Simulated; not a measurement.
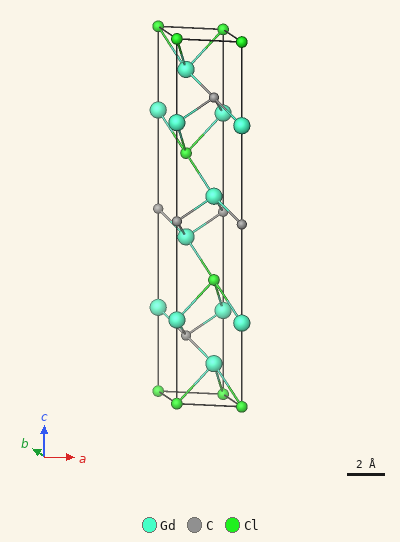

**Figure 1.** The structure as given in the input (ball-and-stick view of the cell 3 times as large as that of the calculation, set on its symmetry axes, seen slightly off an axis). An atom can appear more than once, as a periodic image. Near neighbours in the periodic cell (some may lie outside the picture): Gd has 3 C at 2.50 Å and 3 Cl at 3.02 Å; C has 6 Gd at 2.50 Å; Cl has 6 Gd at 3.02 Å.

**Single-point calculation of Gd$_{2}$CCl (part 1 of 3)**

Gd$_{2}$CCl (R-3m, 4 atoms in the cell), computed with DFT, PBE, PAW with the program's default frozen-core files, scalar-relativistic.

The structure derives from a Materials Project entry. It belongs to a series of runs on one base structure; here: spiral at 0.25 of the way from GAMMA to F, PAW files.

**Input file**
```yaml
crystal:
  lattice:
    - [1.8485340378, 1.0672516243, 6.8577207822]
    - [-1.8485340378, 1.0672516243, 6.8577207822]
    - [0.0, -2.1345032486, 6.8577207822]
  atoms:
    - { symbol: Gd, position: [0.77051407, 0.77051407, 0.77051407], spin: 6.9, spin_axis: [1.0, 0.0, 0.0] }
    - { symbol: Gd, position: [0.22948593, 0.22948593, 0.22948593], spin: 6.9, spin_axis: [1.0, 0.0, 0.0] }
    - { symbol: C, position: [0.5, 0.5, 0.5] }
    - { symbol: Cl, position: [0.0, 0.0, 0.0] }
magnetization:
  noncollinear: true
  spin_spiral: { q: [0.125, 0.0, 0.125] }
kpoints:
  mp_grid: { grid: [8, 8, 8], shift: [0.5, 0.0, 0.5] }
scf:
  occupations: { method: fermi_dirac, width: 0.1 }
hamiltonian:
  xc: pbe
  pseudopotentials: { kind: paw }
output:
  eigenvalues: false
```

Run as:
```bash
dft run input.yaml --threads 2 --pin off --max-ram 6144MiB --backend cpu --events-out ev --progress --plain --runs-dir out
```

**The program's output**
```
settings of this run that can trade accuracy for cost: output.eigenvalues: false. Do not mix this run's numbers with those of runs without the same settings; the input reference describes each key
basis.fft_grid_basis auto: the FFT boxes are laid along the combinations [[1, 0, -1], [0, 1, -1], [0, 0, 1]] of the cell's own vectors, 3.697, 3.697 and 7.182 Å long. The dense box has 30×30×54 points. Along the cell's own vectors, as sized, it would have 54×54×54, 3.24 times as many. basis.fft_grid_basis: typed keeps the cell's own vectors: state it where this run's energies or levels are differenced outside the engine with another run's, or held beside a run that keeps those vectors.
band count auto-derived: 72, from the close of a first SCF at 58 (N_el = 47.0; filled up to band 47; 58 by the electrons, moments and atoms)
Engine: dft, x86_64-unknown-linux-gnu
Pseudopotentials: kind: paw
Pseudopotential: Gd, paw, valence charge 18, recommended cutoff 420 eV (normal), Gd.paw
Pseudopotential: C, paw, valence charge 4, recommended cutoff 420 eV (normal), C.paw
Pseudopotential: Cl, paw, valence charge 7, recommended cutoff 420 eV (normal), Cl.paw
Functional definition: PBE
  parameter kappa = 0.804
  parameter beta = 0.06672455060314922
  exchange = pbe_x(kappa = kappa, mu = beta*pi^2/3)
  correlation = pbe_c(beta = beta)
Crystal: 4 atoms, lattice volume = 81.176 Å³
Basis set: ecut = 420 eV, 1571 PW (Γ), FFT grids on a1−a3, a2−a3, a3
Bands: 58, of which v1, the nominal top of the filled ones, is band 47 counted from 1 (46 counted from 0)
Symmetry: 2 space group operations
k-points: 148 of 512
Spin spiral: q = (0.125, 0, 0.125) of the reciprocal vectors; moments are told in the frame that turns with it, a site's in that at the site
Non-local potential: Gd, projectors of the file, l = 0: 3, l = 1: 2, l = 2: 2, l = 3: 3
Non-local potential: C, projectors of the file, l = 0: 2, l = 1: 2, l = 2: 1
Non-local potential: Cl, projectors of the file, l = 0: 2, l = 1: 2, l = 2: 2
PAW form: soft (Blöchl's): semilocal exchange-correlation on the pseudo side does not see the compensation charge
PAW one-centre angular grid: Gd, 590 points (default); XC on 64 Gauss nodes
PAW one-centre angular grid: C, 110 points (default); XC on 64 Gauss nodes
PAW one-centre angular grid: Cl, 110 points (default); XC on 64 Gauss nodes
Initial density: superposition of atomic densities (chi_scale 0.1, normalization cell, long waves kept (reshape's long-wave potential 0.24 eV rms))
Starting moments: Σ|m| = 13.8 μB on 2 of 4 sites
Initial wavefunctions: pseudopotential atomic-orbital guess
Functional: x = pbe(κ = 0.804, μ = 0.2195149727645171), c = pbe(β = 0.06672455060314922)
```

The run behind this (4 atoms in its input) took 30 min of wall time on 2 threads of Intel Xeon Platinum 8259CL (Skylake/Cascade Lake), with a peak memory of 1.6 GiB. The host was shared, so the time is rough. The program was a development build.
